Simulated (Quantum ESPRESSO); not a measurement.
# O K ELNES/XANES of Ca3SnO (Pm-3m) from DFT, part 2 of 3

What does one-electron theory with a core hole give for the O K edge of Ca3SnO (Pm-3m)?

Quantum ESPRESSO 7.5; X-ray absorption near-edge structure, plane-wave PAW LDA, one-electron final states by a Lanczos continued fraction.

So far. Step 2 (Ground state of the crystal): The mesh shows no gap, so the system is treated as a metal and the core electron is put at the Fermi level (neutral cell). Step 3 (Spectrum without a core hole, O atom 5): Main maxima below 24 eV (height): 2.0 eV (1.33), 3.1 eV (1.28), 5.6 eV (2.58), 7.9 eV (1.63), 15.1 eV (0.93) and 21.0 eV (1.08). A K edge sees empty p states on the absorber.

### 6. The atom with a core hole

Level of this step: all-electron atom with a core hole and its PAW potential, LDA, scalar-relativistic (Quantum ESPRESSO).

The final state has one core electron fewer, so a PAW data set is made for an atom with that hole.

O.lda-n-kjpaw-1sch.ld1.in

```
&input
   title='O', zed=8., rel=1, iswitch=3, dft='PZ',
   config='1s1 2s2 2p5'
/
&inputp
   file_pseudopw='O.lda-n-kjpaw-1sch.UPF', author='',
   lpaw=.true.,
   pseudotype=3,
   lloc=-1,
   rcloc=1.1,
   which_augfun='PSQ',
   rmatch_augfun_nc=.true.,
   nlcc=.true.,
   new_core_ps=.true.,
   rcore=0.7,
   tm=.true.,
   zval=7,
   lgipaw_reconstruction=.true., use_paw_as_gipaw=.true.
/
4
2S  1  0  2.00  0.00  1.00  1.30  0.0
2S  1  0  0.00  1.00  1.00  1.30  0.0
2P  2  1  5.00  0.00  0.90  1.35  0.0
2P  2  1  0.00  0.05  0.90  1.35  0.0
```

Run with:

```
ld1.x < O.lda-n-kjpaw-1sch.ld1.in > O.lda-n-kjpaw-1sch.ld1.out
```

Output:

```text
     [... banner and references ...]
PAW data will be used for GIPAW calculation
     --------------------------- All-electron run ----------------------------

     O
     scalar relativistic calculation

     atomic number is  8.00
     dft =PZ   lsd =0 sic =0 latt =0  beta=0.20 tr2=1.0E-14
     Exchange-correlation= PZ
                           (   1   1   0   0   0   0   0)
     mesh =1095 r(mesh) =  99.04343 a.u. xmin = -7.00 dx = 0.01250
     1 Ry =  13.60569312 eV, c = 137.03599908

     n l     nl                  e(Ry)          e(Ha)          e(eV)
     1 0     1S 1( 1.00)       -41.9355       -20.9678      -570.5619
     2 0     2S 1( 2.00)        -1.9275        -0.9637       -26.2246
     2 1     2P 1( 5.00)        -0.8665        -0.4332       -11.7888

     final scf error:  4.0E-15 reached in  24 iterations

     Etot =    -110.050736 Ry,     -55.025368 Ha,   -1497.316544 eV

     Ekin =     109.503055 Ry,      54.751527 Ha,    1489.864957 eV
     Encl =    -270.735536 Ry,    -135.367768 Ha,   -3683.544616 eV
     Eh   =      63.959833 Ry,      31.979916 Ha,     870.217855 eV
     Exc  =     -12.778088 Ry,      -6.389044 Ha,    -173.854739 eV

     normalization and overlap integrals

     s(1S/1S) =  1.000000  <r> =   0.1934  <r2> =    0.0503  r(max) =   0.1266
     s(1S/2S) = -0.000240
     s(2S/2S) =  1.000000  <r> =   1.0741  <r2> =    1.4086  r(max) =   0.8151
     s(2P/2P) =  1.000000  <r> =   1.0981  <r2> =    1.6070  r(max) =   0.7104

     ------------------------ End of All-electron run ------------------------

     --------------------- Generating PAW atomic setup --------------------

      Generating local potential from pseudized AE potential:
      Matching radius rcloc =   1.1000

[...]
(   1   1   0   0   0   0   0)
     mesh =1095 r(mesh) =  99.04343 a.u. xmin = -7.00 dx = 0.01250
     1 Ry =  13.60569312 eV, c = 137.03599908

     n l     nl                  e(Ry)          e(Ha)          e(eV)
[...]
final scf error:  4.0E-15 reached in  24 iterations

     Etot =    -110.050736 Ry,     -55.025368 Ha,   -1497.316544 eV

     Ekin =     109.503055 Ry,      54.751527 Ha,    1489.864957 eV
     Encl =    -270.735536 Ry,    -135.367768 Ha,   -3683.544616 eV
     Eh   =      63.959833 Ry,      31.979916 Ha,     870.217855 eV
     Exc  =     -12.778088 Ry,      -6.389044 Ha,    -173.854739 eV

     normalization and overlap integrals

     s(1S/1S) =  1.000000  <r> =   0.1934  <r2> =    0.0503  r(max) =   0.1266
     s(1S/2S) = -0.000240
     s(2S/2S) =  1.000000  <r> =   1.0741  <r2> =    1.4086  r(max) =   0.8151
     s(2P/2P) =  1.000000  <r> =   1.0981  <r2> =    1.6070  r(max) =   0.7104

     ------------------------ End of All-electron run ------------------------

     ---------------------- Testing the pseudopotential ----------------------

     O
     scalar relativistic calculation

     atomic number is  8.00   valence charge is  7.00
     dft = SLA  PZ   NOGX NOGC   lsd =0 sic =0 latt =0  beta=0.20 tr2=1.0E-14
     mesh =1095 r(mesh) =  99.04343 xmin = -7.00 dx = 0.01250

     n l     nl             e AE (Ry)        e PS (Ry)    De AE-PS (Ry)
     1 0     2S   1( 2.00)       -1.92747       -1.92748        0.00000
     2 1     2P   1( 5.00)       -0.86646       -0.86647        0.00001

     eps = 5.7E-18  iter =  4

     Etot =    -110.050736 Ry,     -55.025368 Ha,   -1497.316544 eV
     Etotps =   -50.907907 Ry,     -25.453954 Ha,    -692.637362 eV

     Ekin =      48.297585 Ry,      24.148792 Ha,     657.122117 eV
     Encl =    -128.150435 Ry,     -64.075217 Ha,   -1743.575486 eV
     Ehrt =      41.723026 Ry,      20.861513 Ha,     567.670689 eV
     Ecxc =     -12.778083 Ry,      -6.389042 Ha,    -173.854681 eV
     (Ecc =      -0.066544 Ry,      -0.033272 Ha,      -0.905381 eV)

     ---------------------- End of pseudopotential test ----------------------
```

Wall time 0.61 s (1 MPI rank of Arm Neoverse V2, shared host); peak memory 0.12 GiB.

Removing the core electron and adding it to the valence shell costs the free atom 530.6 eV.

### 7. Supercell with XCH, O atom 5

The holes are 6.8 Å apart. The excited electron is kept in the cell, where it fills the lowest empty states and screens the hole.

scf.in

```
&control
   calculation='scf', prefix='x', pseudo_dir='../pp', outdir='tmp', tprnfor=.true.
/
&system
   ibrav=0, nat=10, ntyp=4, nbnd=63
   ecutwfc=50, ecutrho=360
   occupations='smearing', smearing='mv', degauss=0.015
/
&electrons
   conv_thr=1.0e-07, electron_maxstep=120
   mixing_beta=0.5
/
ATOMIC_SPECIES
Sn 1.0 Sn.lda-dn-kjpaw.UPF
Ca 1.0 Ca.lda-spn-kjpaw.UPF
O0 1.0 O.lda-n-kjpaw-1sch.UPF
O 1.0 O.lda-n-kjpaw.UPF
CELL_PARAMETERS angstrom
  4.83400000 0.00000000 4.83400000
  0.00000000 4.83400000 4.83400000
  0.00000000 -4.83400000 4.83400000
ATOMIC_POSITIONS crystal
Sn   0.00000000 0.00000000 0.00000000
Sn   0.00000000 0.50000000 0.50000000
Ca   0.50000000 0.00000000 0.50000000
Ca   0.50000000 0.50000000 0.00000000
Ca   0.50000000 0.00000000 0.00000000
Ca   0.50000000 0.50000000 0.50000000
Ca   0.00000000 0.50000000 0.00000000
Ca   0.00000000 0.00000000 0.50000000
O0   0.50000000 0.25000000 0.75000000
O    0.50000000 0.75000000 0.25000000
K_POINTS automatic
5 5 5 0 0 0
```

Run with:

```
OMP_NUM_THREADS=1 mpirun --oversubscribe --bind-to none -np 4 pw.x -nk 4 -in scf.in > scf.out
```

Output:

```text
     [... banner and references ...]
[banner, memory and clock lines left out]
using ibrav=0 with symmetry is DISCOURAGED, use correct ibrav instead

     G-vector sticks info

     bravais-lattice index     =            0
     lattice parameter (alat)  =      12.9188  a.u.
     unit-cell volume          =    1524.5671 (a.u.)^3
     number of atoms/cell      =           10
     number of atomic types    =            4
     number of electrons       =       101.00
     number of Kohn-Sham states=           63
     kinetic-energy cutoff     =      50.0000  Ry
     charge density cutoff     =     360.0000  Ry
     scf convergence threshold =      1.0E-07
     mixing beta               =       0.5000
     number of iterations used =            8  plain     mixing
     Exchange-correlation= SLA  PZ   NOGX NOGC
                           (   1   1   0   0   0   0   0)

     celldm(1)=  12.918751  celldm(2)=   0.000000  celldm(3)=   0.000000
     celldm(4)=   0.000000  celldm(5)=   0.000000  celldm(6)=   0.000000

     crystal axes: (cart. coord. in units of alat)
               a(1) = (   0.707107   0.000000   0.707107 )
               a(2) = (   0.000000   0.707107   0.707107 )
               a(3) = (   0.000000  -0.707107   0.707107 )

     reciprocal axes: (cart. coord. in units 2 pi/alat)
               b(1) = (  1.414214  0.000000 -0.000000 )
               b(2) = ( -0.707107  0.707107  0.707107 )
               b(3) = ( -0.707107 -0.707107  0.707107 )

     PseudoPot. #1 for Sn:     Pseudo is Projector augmented-wave + core cor, Zval = 14.0

     PseudoPot. #2 for Ca:     Pseudo is Projector augmented-wave + core cor, Zval = 10.0

[...]
End of self-consistent calculation

          k = 0.0000 0.0000 0.0000 (  9185 PWs)   bands (ev):

   -31.7847 -31.7214 -31.7214 -31.7214 -31.6922 -31.6922 -15.1432 -13.3013
   -13.3013 -13.3013 -13.1537 -13.1537 -13.1537 -12.9465 -12.9465 -12.9465
   -12.9446 -12.9446 -12.8784 -12.8784 -12.8784 -12.8416 -12.8245 -12.8245
   -12.8245 -11.1525 -11.1525 -11.1525 -11.1512 -11.1512 -11.1512 -11.1434
   -11.1434 -11.1370 -11.1370  -8.7757  -0.1160  -0.1160  -0.1160   1.6316
     2.5909   4.4957   4.4957   4.4957   7.7012   7.7012   7.7012   9.1817
     9.1817   9.1817   9.1851   9.1851   9.7557   9.7557   9.7557   9.8975
     9.8975   9.8975  10.7248  11.7197  11.7197  11.7197  12.7789

     [... bands of 9 further k-points ...]

     the Fermi energy is     9.9543 ev

!    total energy              =   -1736.68163690 Ry
     total all-electron energy =    -33094.247476 Ry
     estimated scf accuracy    <       0.00000001 Ry
     smearing contrib. (-TS)   =      -0.00274191 Ry
     internal energy E=F+TS    =   -1736.67889499 Ry

     The total energy is F=E-TS. E is the sum of the following terms:
     one-electron contribution =    -297.93481888 Ry
     hartree contribution      =     198.73522163 Ry
     xc contribution           =    -183.61739516 Ry
     ewald contribution        =    -558.25441716 Ry
     one-center paw contrib.   =    -895.60748542 Ry

     convergence has been achieved in  13 iterations

     Forces acting on atoms (cartesian axes, Ry/au):

     atom    1 type  1   force =     0.00000000    0.00000000    0.00000000
     atom    2 type  1   force =    -0.00000000   -0.00000000    0.00000000
     atom    3 type  2   force =     0.00000000   -0.00000000   -0.03519226
[...]
atom    9 type  3   force =     0.00000000   -0.00000000    0.00000000
     atom   10 type  4   force =    -0.00000000   -0.00000000   -0.00000000

     Total force =     0.086203     Total SCF correction =     0.000611

     XML data file, charge density, pseudopotentials, collected wavefunctions
```

Wall time 70 s (4 MPI ranks); peak memory 0.36 GiB; 4.7 min of CPU time.

Energy with the hole: -450270.175 eV, cores included.

### 8. Spectrum with XCH, O atom 5

The Lanczos recursion gives the spectrum without computing empty bands; each polarisation needs a run of its own on the full k mesh. xe0 is set between filled and empty states, and states below it are cut, here at the Fermi level, which holds the excited electron. The file of filecore holds the core orbital, taken from the hole-free data set.

xspectra.in

```
&input_xspectra
   calculation='xanes_dipole', edge='K'
   prefix='x', outdir='tmp', xiabs=3, xe0=9.9543
   xonly_plot=.false., x_save_file='xanes.sav'
   xniter=3000, xcheck_conv=20, xerror=0.005
   xcoordcrys=.false., xepsilon(1)=1, xepsilon(2)=0, xepsilon(3)=0
/
&plot
   xnepoint=413, xemin=-10, xemax=45, terminator=.true., cut_occ_states=.true.
   xgamma=0.4
/
&pseudos
   filecore='../O.wfc'
/
&cut_occ
   cut_desmooth=0.1, cut_stepl=0.05, cut_stepu=0.05, cut_ierror=1e-5
/
6 6 6 0 0 0
```

Run with:

```
OMP_NUM_THREADS=1 mpirun --oversubscribe --bind-to none -np 4 xspectra.x -nk 4 -in xspectra.in > xspectra.out
```

Output:

```text
     [... banner and references ...]
Reading input_file

     calculation: xanes_dipole

     xepsilon  [cartesian coordinates]:   1.000000   0.000000   0.000000

     xonly_plot: FALSE
        => complete calculation: Lanczos + spectrum plot

     filecore (core-wavefunction file): ../O.wfc

     main plot parameters:
        cut_occ_states: TRUE
        gamma_mode:  constant
        -> using xgamma [eV]:  0.40
        xemin [eV]: -10.00
        xemax [eV]:  45.00
        xnepoint:  413
        xe0 [eV]:   9.954300 (energy zero read in input file)

     WARNING: variable ef_r is obsolete

                      Reading SCF save directory: x.save

     tmp/x.save/

     Exchange-correlation= PZ
                           (   1   1   0   0   0   0   0)

     G-vector sticks info

                           Getting the Fermi energy

     From SCF save directory:
        ehomo [eV]:   10.3184 (highest occupied level)
        elumo [eV]:   10.3218 (lowest occupied level)
        ef    [eV]:   10.3184

     -> ef (in eV) will be written in x_save_file

                           Energy zero of the spectrum

     -> ef will NOT be used as energy zero of the spectrum
       (because xe0 read in input file)

     G-vector sticks info

     bravais-lattice index     =            0
     lattice parameter (alat)  =      12.9188  a.u.
     unit-cell volume          =    1524.5671 (a.u.)^3
     number of atoms/cell      =           10
     number of atomic types    =            4
     number of electrons       =       101.00
     number of Kohn-Sham states=           63
     kinetic-energy cutoff     =      50.0000  Ry
     charge density cutoff     =     360.0000  Ry
     Exchange-correlation= PZ
                           (   1   1   0   0   0   0   0)

     celldm(1)=  12.918751  celldm(2)=   0.000000  celldm(3)=   0.000000
     celldm(4)=   0.000000  celldm(5)=   0.000000  celldm(6)=   0.000000

     crystal axes: (cart. coord. in units of alat)
               a(1) = (   0.707107   0.000000   0.707107 )
               a(2) = (   0.000000   0.707107   0.707107 )
               a(3) = (   0.000000  -0.707107   0.707107 )

     reciprocal axes: (cart. coord. in units 2 pi/alat)
               b(1) = (  1.414214  0.000000 -0.000000 )
               b(2) = ( -0.707107  0.707107  0.707107 )
               b(3) = ( -0.707107 -0.707107  0.707107 )

     PseudoPot. #1 for Sn:     Pseudo is Projector augmented-wave + core cor, Zval = 14.0

     PseudoPot. #2 for Ca:     Pseudo is Projector augmented-wave + core cor, Zval = 10.0

     ../pp/O.lda-n-kjpaw-1sch.UPF
     Pseudo is Projector augmented-wave + core cor, Zval =  7.0
     Shape of augmentation charge: PSQ
     Using radial grid of 1095 points,  4 beta functions with:
                l(1) =   0
                l(2) =   0
                l(3) =   1
                l(4) =   1
     Q(r) pseudized with 0 coefficients

     ../pp/O.lda-n-kjpaw.UPF
     Pseudo is Projector augmented-wave + core cor, Zval =  6.0
     Shape of augmentation charge: PSQ
     Using radial grid of 1095 points,  4 beta functions with:
                l(1) =   0
                l(2) =   0
                l(3) =   1
                l(4) =   1
     Q(r) pseudized with 0 coefficients

     atomic species   valence    mass     pseudopotential
     Sn               14.00     1.00000     Sn( 1.00)
     Ca               10.00     1.00000     Ca( 1.00)
     O0                7.00     1.00000     O ( 1.00)
     O                 6.00     1.00000     O ( 1.00)

     48 Sym. Ops., with inversion, found

   Cartesian axes

     site n.     atom                  positions (alat units)
         1        Sn     tau(   1) = (   0.0000000   0.0000000   0.0000000  )
         2        Sn     tau(   2) = (   0.0000000   0.0000000   0.7071068  )
         3        Ca     tau(   3) = (   0.3535534  -0.3535534   0.7071068  )
         4        Ca     tau(   4) = (   0.3535534   0.3535534   0.7071068  )
         5        Ca     tau(   5) = (   0.3535534   0.0000000   0.3535534  )
         6        Ca     tau(   6) = (   0.3535534   0.0000000   1.0606602  )
         7        Ca     tau(   7) = (   0.0000000   0.3535534   0.3535534  )
         8        Ca     tau(   8) = (   0.0000000  -0.3535534   0.3535534  )
         9        O0     tau(   9) = (   0.3535534  -0.3535534   1.0606602  )
        10        O      tau(  10) = (   0.3535534   0.3535534   1.0606602  )

     number of k points=   216  Marzari-Vanderbilt smearing, width (Ry)=  0.0150

     Number of k-points >= 100: set verbosity='high' to print them.

     Dense  grid:   175551 G-vectors     FFT dimensions: (  80,  80,  80)

     Smooth grid:    72497 G-vectors     FFT dimensions: (  60,  60,  60)

     The potential is recalculated from file :
     tmp/x.save/charge-density

     Starting wfcs are   74 atomic wfcs
     Checking if some PAW data can be deallocated...

               Reading core wavefunction file for the absorbing atom

     ../O.wfc successfully read

                              Attributing the PAW radii
                     for the absorbing atom [units: Bohr radius]

        PAW proj 1: r_paw(l= 0)= 1.95  (1.5*r_cut)
        PAW proj 2: r_paw(l= 0)= 1.95  (1.5*r_cut)
        PAW proj 3: r_paw(l= 1)= 2.03  (1.5*r_cut)
        PAW proj 4: r_paw(l= 1)= 2.03  (1.5*r_cut)

        NB: The calculation will not necessary use all these r_paw values.
            - For a edge in the electric-dipole approximation,
              only the r_paw(l=1) values are used.
            - For a K edge in the electric-quadrupole approximation,
              only the r_paw(l=2) values are used.

            - For a L2 or L3 edge in the electric-quadrupole approximation,

              all projectors (s, p and d) are used.

                          Starting XANES calculation
                     in the electric dipole approximation

     Method of calculation based on the Lanczos recursion algorithm
        - STEP 1: Construction of a kpoint-dependent Lanczos basis,
          in which the Hamiltonian is tridiagonal (each 'iter'
          corresponds to the calculation of one more Lanczos vector)
        - STEP 2: Calculation of the cross-section as a continued fraction
          averaged over the k-points.

     ... Begin STEP 1 ...

        Radial transition matrix element(s) used in the calculation of the
        initial vector of the Lanczos basis (|tilde{phi}_abs> normalized)
        | For PAW proj. (l=1) #1: radial matrix element =   0.161351071
        | For PAW proj. (l=1) #2: radial matrix element =   0.207521030

NB: the    54 k-point are not all listed below because npool=  4
        |-------------------------------------------------------------
        ! k-point #     1:  ( 0.0000,  0.0000,  0.0000),  0.0093,   1
        |-------------------------------------------------------------
 okvan= T
        |   Norm of the initial Lanczos vector: 0.11109316E+00
        |   Estimated error at iter     20:   1.00522908
        |   Estimated error at iter     40:   0.46127330
        |   Estimated error at iter     60:   0.22441430
        |   Estimated error at iter     80:   0.16667134
        |   Estimated error at iter    100:   0.03627562
[...]
!   => CONVERGED at iter    200 with error=  0.00000826
        |-------------------------------------------------------------
        ! k-point #     2:  (-0.1179, -0.1179,  0.1179),  0.0093,   1
        |-------------------------------------------------------------
 okvan= T
        |   Norm of the initial Lanczos vector: 0.11107201E+00
[...]
!   => CONVERGED at iter    440 with error=  0.00296407
        |-------------------------------------------------------------
     [... 51 further k-points ...]
        ! k-point #    54:  (-0.5893, -0.3536,  0.8250),  0.0093,   1
        |-------------------------------------------------------------
 okvan= T
        |   Norm of the initial Lanczos vector: 0.11107457E+00
[...]
|   Estimated error at iter    420:   0.00847091
        |   Estimated error at iter    440:   0.00573287
        |   Estimated error at iter    460:   0.00517862
        !   => CONVERGED at iter    480 with error=  0.00319331

     Results of STEP 1 successfully written in x_save_file
     x_save_file name:
     ->  xanes.sav
     x_save_file version:  2

     ... End STEP 1 ...

     ... Begin STEP 2 ...

     The spectrum is calculated using the following parameters:
        xe0 [eV]:    9.9543
        the occupied states are elimintate from the spectrum
        xemin [eV]: -10.00
        xemax [eV]:  45.00
        xnepoint:  413
        constant broadening parameter [eV]:    0.400
        Core level energy [eV]:  -543.1
         (from electron binding energy of neutral atoms in X-ray data booklet)

     Cross-section successfully written in xanes.dat

     ... End STEP 2 ...

                                END JOB XSpectra
```

The job ended after 3.5 min (4 MPI ranks; peak memory 0.25 GiB).

The O K spectrum, O atom 5, excited-electron core hole (neutral cell) (energy from the energy zero of the input (xe0, at the border of filled and empty states); intensity scaled to a mean of 1 over the first 20 eV; the points at xe0, where the cut of filled states can leave a spike, are interpolated):

| E (eV) | intensity |
| --- | --- |
| -2.0 | 0.09 |
| -0.5 | 0.35 |
| 1.0 | 1.60 |
| 2.5 | 1.02 |
| 4.0 | 2.29 |
| 5.5 | 0.79 |
| 7.0 | 0.99 |
| 8.5 | 0.46 |
| 10.0 | 0.58 |
| 11.5 | 0.55 |
| 13.0 | 0.95 |
| 14.5 | 0.96 |
| 16.0 | 0.85 |
| 17.5 | 0.69 |
| 19.0 | 0.88 |
| 20.5 | 0.88 |
| 22.0 | 0.82 |
| 23.5 | 0.67 |
| 25.0 | 0.76 |
| 26.5 | 0.72 |
| 28.0 | 0.81 |
| 29.5 | 0.85 |
| 31.0 | 0.75 |

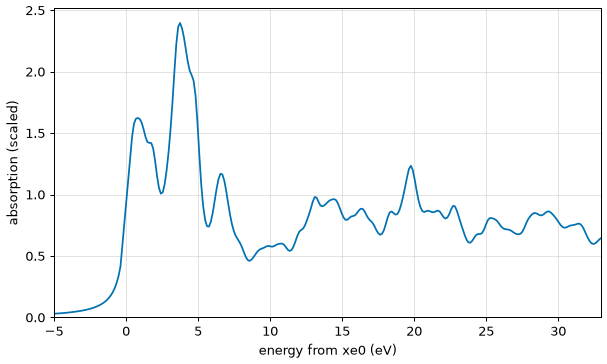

The O K edge, O atom 5, excited-electron core hole (neutral cell): main maxima at 0.8, 3.8 and 19.8 eV.

Main maxima below 24 eV (height): 0.8 eV (1.62), 3.8 eV (2.40), 6.6 eV (1.17), 13.1 eV (0.98), 14.4 eV (0.96) and 19.8 eV (1.23). 

The total-energy difference is 534.97 eV. One term is added: -8.83 eV, since the hole is spin-paired here and a spin-polarised one costs that much less in the free atom (computed apart). The photon energy is then 526.14 eV. The functional leaves an error in such absolute values: in the free atom LDA prices this hole 4.1 eV below PBE (computed apart), and PBE is itself good to a few eV.

[end of part 2 of 3]

[Banner, clock and machine lines of the logs are left out without a mark of their own.]

[Logs are printed without paths, hosts, clocks, repeated set-up lines and the standing remarks that a program may print on its own settings, such as how far it seeks lower states.]

[Hosts, paths, dates, database ids (printed as entryN), source tags and the programs' standing remarks are cut or masked in the printed files.]

[Lists of maxima count a maximum above −3 eV only where it reaches 4 % of the highest in the window and stands out from its surroundings by 2 % of it (1.5 % where it reaches 55 %); shoulders and weaker maxima are passed over, and of the rest the first, up to two pre-edge ones and the few strongest are named.]
